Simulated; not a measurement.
# Geometry relaxation, with input and output: ThTi$_{2}$O$_{6}$ (part 1 of 2)

ThTi$_{2}$O$_{6}$ (C2/m, 9 atoms in the cell), computed with DFT PBE, scalar-relativistic, plane waves, PAW, no spin polarisation.

The structure derives from an entry of the Crystallography Open Database. It belongs to a series of runs on one base structure; here: volume 13.384 Å³/atom.

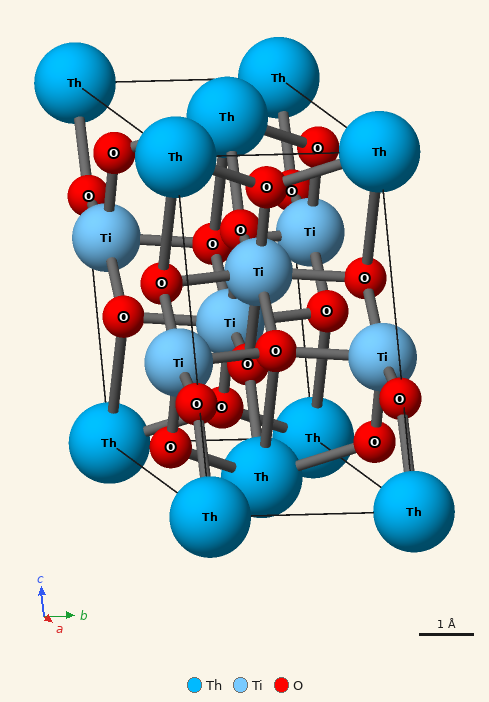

**Figure 1.** The starting structure (ball-and-stick view of the cell 2 times as large as that of the calculation, set on its symmetry axes, seen slightly off an axis).

### Input
```yaml
crystal:
  lattice:
    - [5.001607385, -1.9228464568, 0.0119459534]
    - [5.001607385, 1.9228464568, 0.0119459534]
    - [-3.4415452013, 0.0, 6.2543461237]
  atoms:
    - { symbol: Th, position: [0.0, 0.0, 0.0] }
    - { symbol: Ti, position: [0.8225457032, 0.8225457032, 0.3926776331] }
    - { symbol: Ti, position: [0.1774542968, 0.1774542968, 0.6073223669] }
    - { symbol: O, position: [0.2799037421, 0.2799037421, 0.4085703385] }
    - { symbol: O, position: [0.7200962579, 0.7200962579, 0.5914296615] }
    - { symbol: O, position: [0.969912647, 0.969912647, 0.3076909446] }
    - { symbol: O, position: [0.030087353, 0.030087353, 0.6923090554] }
    - { symbol: O, position: [0.6504274331, 0.6504274331, 0.1221773488] }
    - { symbol: O, position: [0.3495725669, 0.3495725669, 0.8778226512] }
basis:
  ecutwfc: 420
  ecutrho_ratio: 4
kpoints:
  mp_grid: { grid: [6, 6, 4] }
hamiltonian:
  xc: pbe
scf:
  occupations: { method: gaussian, width: 0.05 }
output:
  forces: true
  stress: true
  eigenvalues: true
relax:
  f_tol: 0.04
  max_steps: 40
  cell: { stress_tol: 0.4, fix: [volume] }
```

Launch command:
```bash
dft run input.yaml --threads 8 --pin off --max-ram 12288MiB --backend cpu --events-out ev --progress --plain --runs-dir out
```

### The program's output
```
Engine: dft, aarch64-unknown-linux-gnu
Pseudopotentials: kind: paw
Pseudopotential: Th, paw, valence charge 12, recommended cutoff 420 eV (normal), Th.paw
Pseudopotential: Ti, paw, valence charge 12, recommended cutoff 420 eV (normal), Ti.paw
Pseudopotential: O, paw, valence charge 6, recommended cutoff 420 eV (normal), O.paw
Functional definition: PBE
  parameter kappa = 0.804
  parameter beta = 0.06672455060314922
  exchange = pbe_x(kappa = kappa, mu = beta*pi^2/3)
  correlation = pbe_c(beta = beta)
Crystal: 9 atoms, lattice volume = 120.458 Å³
Basis set: ecut = 420 eV, 2339 PW (Γ), exchange–correlation on 72×72×96 points (8 copies of the dense FFT grid, shifted against one another)
Bands: 45, of which v1, the nominal top of the filled ones, is band 36 counted from 1 (35 counted from 0)
Symmetry: 4 space group operations
Space group: C2/m (ITA 12), of the structure as read, at distance tolerance 4.9e-5 Å
k-points: 47 of 144
Non-local potential: Th, projectors of the file, l = 0: 3, l = 1: 2, l = 2: 2, l = 3: 3
Non-local potential: Ti, projectors of the file, l = 0: 3, l = 1: 2, l = 2: 3, l = 3: 1
Non-local potential: O, projectors of the file, l = 0: 2, l = 1: 2, l = 2: 1
PAW form: soft (Blöchl's): semilocal exchange-correlation on the pseudo side does not see the compensation charge
PAW one-centre angular grid: Th, 590 points (default); XC on 64 Gauss nodes
PAW one-centre angular grid: Ti, 590 points (default); XC on 64 Gauss nodes
PAW one-centre angular grid: O, 110 points (default); XC on 64 Gauss nodes
Initial density: superposition of atomic densities (neutral atoms: chi_scale 0, normalization atom), corrected by the library's trained network
Initial wavefunctions: pseudopotential atomic-orbital guess
Functional: x = pbe(κ = 0.804, μ = 0.2195149727645171), c = pbe(β = 0.06672455060314922)
SCF iter   1: F=—  HF=-21652.711905 eV  |F-HF|=—  |Δ(HF+E_count)|=         —  Δρ=2.85e-3  dr2=5.26e-3  ethr=1.77e-3  ⟨swp⟩=5.4  Hψ=8416  notcnv=0
preconditioner: auto → Resta (q_TF=auto, 2.504 Å⁻¹)  ε∞=6.2  [insulator: Δε(μ)=3.071 eV  Ē_g=10.893 eV  σ=0.050 eV  W_gap=1.00  n_scr=32 (ndim 8)  ℏωp=24.9 eV  f_vac=0.096  D(μ)=0.00/eV (n_scr^D=0)  ε∞_Penn≈6.2]
SCF iter   2: F=—  HF=-21652.714698 eV  |F-HF|=—  |Δ(HF+E_count)|=   2.79e-3  Δρ=1.56e-3  dr2=1.10e-3  ethr=7.30e-6  ⟨swp⟩=2.0  Hψ=4350  notcnv=0  defer=56
SCF iter   3: F=—  HF=-21652.715714 eV  |F-HF|=—  |Δ(HF+E_count)|=   1.02e-3  Δρ=8.67e-4  dr2=4.63e-4  ethr=1.53e-6  ⟨swp⟩=2.1  Hψ=3041  notcnv=0  defer=56
SCF iter   4: F=—  HF=-21652.716070 eV  |F-HF|=—  |Δ(HF+E_count)|=   3.56e-4  Δρ=1.68e-4  dr2=2.51e-5  ethr=6.43e-7  ⟨swp⟩=2.0  Hψ=2799  notcnv=0  defer=56
SCF iter   5: F=—  HF=-21652.716078 eV  |F-HF|=—  |Δ(HF+E_count)|=   8.10e-6  Δρ=6.08e-5  dr2=3.93e-6  ethr=3.48e-8  ⟨swp⟩=2.0  Hψ=3020  notcnv=0  defer=56
SCF iter   6: F=—  HF=-21652.716082 eV  |F-HF|=—  |Δ(HF+E_count)|=   4.17e-6  Δρ=4.01e-5  dr2=1.99e-6  ethr=5.46e-9  ⟨swp⟩=2.0  Hψ=3176  notcnv=0  defer=56
SCF iter   7: F=—  HF=-21652.716082 eV  |F-HF|=—  |Δ(HF+E_count)|=   1.27e-7  Δρ=1.07e-5  dr2=1.92e-7  ethr=2.76e-9  ⟨swp⟩=2.0  Hψ=2992  notcnv=0  defer=56
SCF iter   8: F=-21652.716082 eV  HF=-21652.716082 eV  |F-HF|=6.13e-9  |Δ(HF+E_count)|=   1.85e-7  Δρ=3.58e-6  dr2=1.88e-8  ethr=1.39e-10  ⟨swp⟩=11.2  Hψ=8743  notcnv=0
SCF 1 converged in 8 iterations: F = -21652.716082 eV  dr2 = 1.88e-8
  greatest PAW one-centre occupation: 0.999 electrons in one spin orbital (limit 2), on the Ti atom at site 2 (counted from 0), in its partial waves of l = 0
relax step   1: F+E_penalty+E_count = -21652.71608238 eV  Δ(F+E_penalty+E_count) = +0.000e0 eV  max|allowed force component| = 3.477e-1 eV/Å  Δτ_max = 0.0000 Å  P = -0.809 GPa  Ω = 120.458 Å³  fix = [volume]  reactions: volume -0.809 GPa  (8 SCF iters, dr2 threshold 1.00e-7 eV, accepted)
Basis set: ecut = 420 eV, 2343 PW (Γ), exchange–correlation on 72×72×96 points (8 copies of the dense FFT grid, shifted against one another)
Initial density: handed on by an earlier stage of this run
Initial wavefunctions: those handed on with the density
iter 1 solved again at ethr=2.05e-5 eV; its pass at ethr=3.10e-3 eV (dr2=1.48e-2 eV) is discarded
SCF iter   1: F=—  HF=-21652.748781 eV  |F-HF|=—  |Δ(HF+E_count)|=         —  Δρ=3.61e-3  dr2=1.50e-2  ethr=2.05e-5  ⟨swp⟩=1.9  Hψ=11234  notcnv=0
preconditioner: auto → Resta (q_TF=auto, 2.504 Å⁻¹)  ε∞=6.2  [insulator: Δε(μ)=3.078 eV  Ē_g=10.856 eV  σ=0.050 eV  W_gap=1.00  n_scr=32 (ndim 8)  ℏωp=24.9 eV  f_vac=0.091  D(μ)=0.00/eV (n_scr^D=0)  ε∞_Penn≈6.2]
SCF iter   2: F=—  HF=-21652.746897 eV  |F-HF|=—  |Δ(HF+E_count)|=   1.88e-3  Δρ=1.98e-3  dr2=4.66e-3  ethr=2.05e-5  ⟨swp⟩=2.3  Hψ=2979  notcnv=0
SCF iter   3: F=—  HF=-21652.746522 eV  |F-HF|=—  |Δ(HF+E_count)|=   3.75e-4  Δρ=1.37e-3  dr2=2.37e-3  ethr=6.47e-6  ⟨swp⟩=2.0  Hψ=3157  notcnv=0
SCF iter   4: F=—  HF=-21652.746124 eV  |F-HF|=—  |Δ(HF+E_count)|=   3.97e-4  Δρ=2.88e-4  dr2=1.24e-4  ethr=3.29e-6  ⟨swp⟩=2.0  Hψ=3091  notcnv=0
SCF iter   5: F=—  HF=-21652.746103 eV  |F-HF|=—  |Δ(HF+E_count)|=   2.12e-5  Δρ=2.01e-4  dr2=5.14e-5  ethr=1.72e-7  ⟨swp⟩=2.0  Hψ=3054  notcnv=0
SCF iter   6: F=—  HF=-21652.746106 eV  |F-HF|=—  |Δ(HF+E_count)|=   2.96e-6  Δρ=7.92e-5  dr2=9.34e-6  ethr=7.14e-8  ⟨swp⟩=2.0  Hψ=2947  notcnv=0
SCF iter   7: F=—  HF=-21652.746112 eV  |F-HF|=—  |Δ(HF+E_count)|=   5.59e-6  Δρ=2.27e-5  dr2=9.61e-7  ethr=1.30e-8  ⟨swp⟩=2.0  Hψ=2856  notcnv=0
SCF iter   8: F=-21652.746113 eV  HF=-21652.746113 eV  |F-HF|=2.75e-8  |Δ(HF+E_count)|=   1.28e-6  Δρ=8.06e-6  dr2=8.65e-8  ethr=1.25e-9  ⟨swp⟩=8.0  Hψ=8577  notcnv=0
SCF 2 converged in 8 iterations: F = -21652.746113 eV  dr2 = 8.65e-8
relax step   2: F+E_penalty+E_count = -21652.74611287 eV  Δ(F+E_penalty+E_count) = -3.003e-2 eV  max|allowed force component| = 2.062e-1 eV/Å  Δτ_max = 0.0730 Å  P = -2.380 GPa  Ω = 120.458 Å³  fix = [volume]  reactions: volume -2.380 GPa  (8 SCF iters, dr2 threshold 9.00e-7 eV, accepted)
iter 1 solved again at ethr=2.26e-6 eV; its pass at ethr=3.10e-3 eV (dr2=1.63e-3 eV) is discarded
SCF iter   1: F=—  HF=-21652.750395 eV  |F-HF|=—  |Δ(HF+E_count)|=         —  Δρ=1.19e-3  dr2=1.64e-3  ethr=2.26e-6  ⟨swp⟩=2.1  Hψ=11175  notcnv=0
preconditioner: auto → Resta (q_TF=auto, 2.504 Å⁻¹)  ε∞=6.3  [insulator: Δε(μ)=3.060 eV  Ē_g=10.837 eV  σ=0.050 eV  W_gap=1.00  n_scr=32 (ndim 8)  ℏωp=24.9 eV  f_vac=0.091  D(μ)=0.00/eV (n_scr^D=0)  ε∞_Penn≈6.3]
SCF iter   2: F=—  HF=-21652.750192 eV  |F-HF|=—  |Δ(HF+E_count)|=   2.04e-4  Δρ=6.43e-4  dr2=3.51e-4  ethr=2.26e-6  ⟨swp⟩=2.0  Hψ=2865  notcnv=0
SCF iter   3: F=—  HF=-21652.750129 eV  |F-HF|=—  |Δ(HF+E_count)|=   6.25e-5  Δρ=3.54e-4  dr2=1.51e-4  ethr=4.88e-7  ⟨swp⟩=2.0  Hψ=3050  notcnv=0
SCF iter   4: F=—  HF=-21652.750114 eV  |F-HF|=—  |Δ(HF+E_count)|=   1.56e-5  Δρ=1.34e-4  dr2=2.10e-5  ethr=2.10e-7  ⟨swp⟩=2.0  Hψ=2921  notcnv=0
SCF iter   5: F=—  HF=-21652.750112 eV  |F-HF|=—  |Δ(HF+E_count)|=   1.90e-6  Δρ=5.30e-5  dr2=2.78e-6  ethr=2.91e-8  ⟨swp⟩=2.0  Hψ=3150  notcnv=0
SCF iter   6: F=-21652.750112 eV  HF=-21652.750112 eV  |F-HF|=2.67e-7  |Δ(HF+E_count)|=   1.59e-7  Δρ=1.95e-5  dr2=2.89e-7  ethr=1.25e-9  ⟨swp⟩=8.4  Hψ=9001  notcnv=0
SCF 3 converged in 6 iterations: F = -21652.750112 eV  dr2 = 2.89e-7
relax step   3: F+E_penalty+E_count = -21652.75011227 eV  Δ(F+E_penalty+E_count) = -3.999e-3 eV  max|allowed force component| = 1.262e-1 eV/Å  Δτ_max = 0.0131 Å  P = -2.669 GPa  Ω = 120.458 Å³  energy of the carried Pulay correction = +1.492e-16 eV  fix = [volume]  reactions: volume -2.669 GPa  (6 SCF iters, dr2 threshold 9.00e-7 eV, accepted)
iter 1 solved again at ethr=6.90e-7 eV; its pass at ethr=3.10e-3 eV (dr2=4.96e-4 eV) is discarded
SCF iter   1: F=—  HF=-21652.752763 eV  |F-HF|=—  |Δ(HF+E_count)|=         —  Δρ=7.81e-4  dr2=5.73e-4  ethr=6.90e-7  ⟨swp⟩=2.6  Hψ=10991  notcnv=0
preconditioner: auto → Resta (q_TF=auto, 2.504 Å⁻¹)  ε∞=6.3  [insulator: Δε(μ)=3.041 eV  Ē_g=10.828 eV  σ=0.050 eV  W_gap=1.00  n_scr=32 (ndim 8)  ℏωp=24.9 eV  f_vac=0.091  D(μ)=0.00/eV (n_scr^D=0)  ε∞_Penn≈6.3]
SCF iter   2: F=—  HF=-21652.752628 eV  |F-HF|=—  |Δ(HF+E_count)|=   1.35e-4  Δρ=4.41e-4  dr2=1.81e-4  ethr=6.90e-7  ⟨swp⟩=2.0  Hψ=2841  notcnv=0
SCF iter   3: F=—  HF=-21652.752606 eV  |F-HF|=—  |Δ(HF+E_count)|=   2.26e-5  Δρ=2.98e-4  dr2=1.06e-4  ethr=2.51e-7  ⟨swp⟩=2.0  Hψ=3240  notcnv=0
SCF iter   4: F=—  HF=-21652.752587 eV  |F-HF|=—  |Δ(HF+E_count)|=   1.84e-5  Δρ=5.28e-5  dr2=2.87e-6  ethr=1.48e-7  ⟨swp⟩=2.0  Hψ=2954  notcnv=0
SCF iter   5: F=—  HF=-21652.752588 eV  |F-HF|=—  |Δ(HF+E_count)|=   5.75e-7  Δρ=3.24e-5  dr2=1.13e-6  ethr=1.25e-9  ⟨swp⟩=8.5  Hψ=10090  notcnv=0
SCF iter   6: F=-21652.752588 eV  HF=-21652.752588 eV  |F-HF|=4.98e-8  |Δ(HF+E_count)|=   1.44e-7  Δρ=7.05e-6  dr2=6.84e-8  ethr=1.25e-9  ⟨swp⟩=4.9  Hψ=7516  notcnv=0
SCF 4 converged in 6 iterations: F = -21652.752588 eV  dr2 = 6.84e-8
relax step   4: F+E_penalty+E_count = -21652.75258805 eV  Δ(F+E_penalty+E_count) = -2.476e-3 eV  max|allowed force component| = 9.952e-2 eV/Å  Δτ_max = 0.0059 Å  P = -2.768 GPa  Ω = 120.458 Å³  energy of the carried Pulay correction = +1.492e-16 eV  fix = [volume]  reactions: volume -2.768 GPa  (6 SCF iters, dr2 threshold 9.00e-7 eV, accepted)
iter 1 solved again at ethr=1.35e-6 eV; its pass at ethr=3.10e-3 eV (dr2=9.69e-4 eV) is discarded
SCF iter   1: F=—  HF=-21652.754617 eV  |F-HF|=—  |Δ(HF+E_count)|=         —  Δρ=1.26e-3  dr2=1.16e-3  ethr=1.35e-6  ⟨swp⟩=2.1  Hψ=11292  notcnv=0
preconditioner: auto → Resta (q_TF=auto, 2.504 Å⁻¹)  ε∞=6.3  [insulator: Δε(μ)=3.026 eV  Ē_g=10.819 eV  σ=0.050 eV  W_gap=1.00  n_scr=32 (ndim 8)  ℏωp=24.9 eV  f_vac=0.092  D(μ)=0.00/eV (n_scr^D=0)  ε∞_Penn≈6.3]
SCF iter   2: F=—  HF=-21652.754413 eV  |F-HF|=—  |Δ(HF+E_count)|=   2.04e-4  Δρ=6.76e-4  dr2=3.42e-4  ethr=1.35e-6  ⟨swp⟩=2.0  Hψ=2841  notcnv=0
SCF iter   3: F=—  HF=-21652.754342 eV  |F-HF|=—  |Δ(HF+E_count)|=   7.08e-5  Δρ=4.74e-4  dr2=2.62e-4  ethr=4.76e-7  ⟨swp⟩=2.0  Hψ=3281  notcnv=0
SCF iter   4: F=—  HF=-21652.754295 eV  |F-HF|=—  |Δ(HF+E_count)|=   4.72e-5  Δρ=6.86e-5  dr2=4.56e-6  ethr=3.64e-7  ⟨swp⟩=2.0  Hψ=2916  notcnv=0
SCF iter   5: F=—  HF=-21652.754296 eV  |F-HF|=—  |Δ(HF+E_count)|=   8.67e-7  Δρ=4.08e-5  dr2=1.85e-6  ethr=6.33e-9  ⟨swp⟩=2.0  Hψ=3271  notcnv=0
SCF iter   6: F=-21652.754296 eV  HF=-21652.754296 eV  |F-HF|=7.50e-8  |Δ(HF+E_count)|=   7.28e-8  Δρ=1.12e-5  dr2=1.56e-7  ethr=8.60e-10  ⟨swp⟩=5.3  Hψ=9045  notcnv=0
SCF 5 converged in 6 iterations: F = -21652.754296 eV  dr2 = 1.56e-7
relax step   5: F+E_penalty+E_count = -21652.75429631 eV  Δ(F+E_penalty+E_count) = -1.708e-3 eV  max|allowed force component| = 1.809e-2 eV/Å  Δτ_max = 0.0107 Å  P = -2.829 GPa  Ω = 120.458 Å³  energy of the carried Pulay correction = -7.460e-17 eV  fix = [volume]  reactions: volume -2.829 GPa  (6 SCF iters, dr2 threshold 6.19e-7 eV, accepted)
Initial wavefunctions: pseudopotential atomic-orbital guess (no wavefunctions were taken with the density)
iter 1 solved again at ethr=1.70e-8 eV; its pass at ethr=3.10e-3 eV (dr2=1.22e-5 eV) is discarded
SCF iter   1: F=—  HF=-21652.754307 eV  |F-HF|=—  |Δ(HF+E_count)|=         —  Δρ=8.57e-5  dr2=5.41e-7  ethr=1.70e-8  ⟨swp⟩=5.6  Hψ=15958  notcnv=0
preconditioner: auto → Resta (q_TF=auto, 2.504 Å⁻¹)  ε∞=6.3  [insulator: Δε(μ)=3.023 eV  Ē_g=10.816 eV  σ=0.050 eV  W_gap=1.00  n_scr=32 (ndim 8)  ℏωp=24.9 eV  f_vac=0.092  D(μ)=0.00/eV (n_scr^D=0)  ε∞_Penn≈6.3]
SCF iter   2: F=—  HF=-21652.754378 eV  |F-HF|=—  |Δ(HF+E_count)|=   7.12e-5  Δρ=4.39e-5  dr2=1.81e-7  ethr=7.52e-10  ⟨swp⟩=2.0  Hψ=3568  notcnv=0
SCF iter   3: F=—  HF=-21652.754416 eV  |F-HF|=—  |Δ(HF+E_count)|=   3.81e-5  Δρ=8.42e-6  dr2=8.57e-8  ethr=2.52e-10  ⟨swp⟩=2.0  Hψ=3328  notcnv=0
SCF iter   4: F=—  HF=-21652.754416 eV  |F-HF|=—  |Δ(HF+E_count)|=   7.90e-8  Δρ=3.12e-6  dr2=1.09e-8  ethr=1.19e-10  ⟨swp⟩=2.0  Hψ=3006  notcnv=0
SCF iter   5: F=—  HF=-21652.754417 eV  |F-HF|=—  |Δ(HF+E_count)|=   1.14e-7  Δρ=2.48e-6  dr2=7.19e-9  ethr=8.00e-12  ⟨swp⟩=8.3  Hψ=8130  notcnv=0
SCF iter   6: F=-21652.754417 eV  HF=-21652.754417 eV  |F-HF|=1.13e-10  |Δ(HF+E_count)|=   5.00e-9  Δρ=5.67e-7  dr2=3.33e-10  ethr=8.00e-12  ⟨swp⟩=4.2  Hψ=6792  notcnv=0
SCF 6 converged in 6 iterations: F = -21652.754417 eV  dr2 = 3.33e-10
relax step   6: F+E_penalty+E_count = -21652.75441651 eV  Δ(F+E_penalty+E_count) = -1.202e-4 eV  max|allowed force component| = 1.804e-2 eV/Å  Δτ_max = 0.0000 Å  P = -2.828 GPa  Ω = 120.458 Å³  fix = [volume]  reactions: volume -2.828 GPa  stress off target by 9.12e-2 GPa on what of the cell is left free  SCF on the basis re-selected at this cell (its energy is not comparable with the rows above)  (6 SCF iters)
```

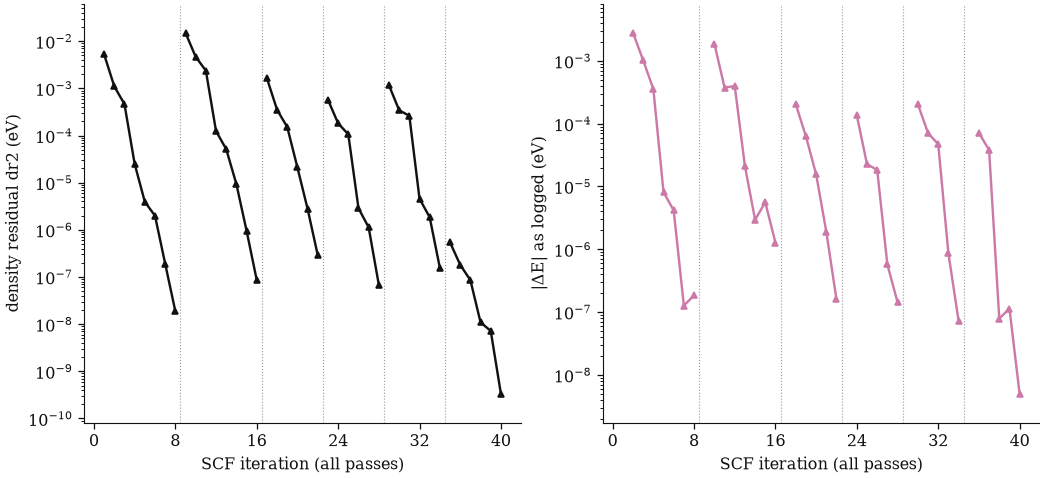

**Figure 2.** Convergence of the self-consistent field: density residual dr2 and size of the energy change against the SCF iteration. The dotted lines part the SCF passes of the relaxation: geometry steps, rejected trials and re-solves on a re-selected basis. The 6 passes take 6 to 8 iterations each, 40 in all.

The PBE fixed-volume relaxation behind this (9 atoms in its input) took 13 s of wall time on 8 threads (processor not recorded). The program was a development build.
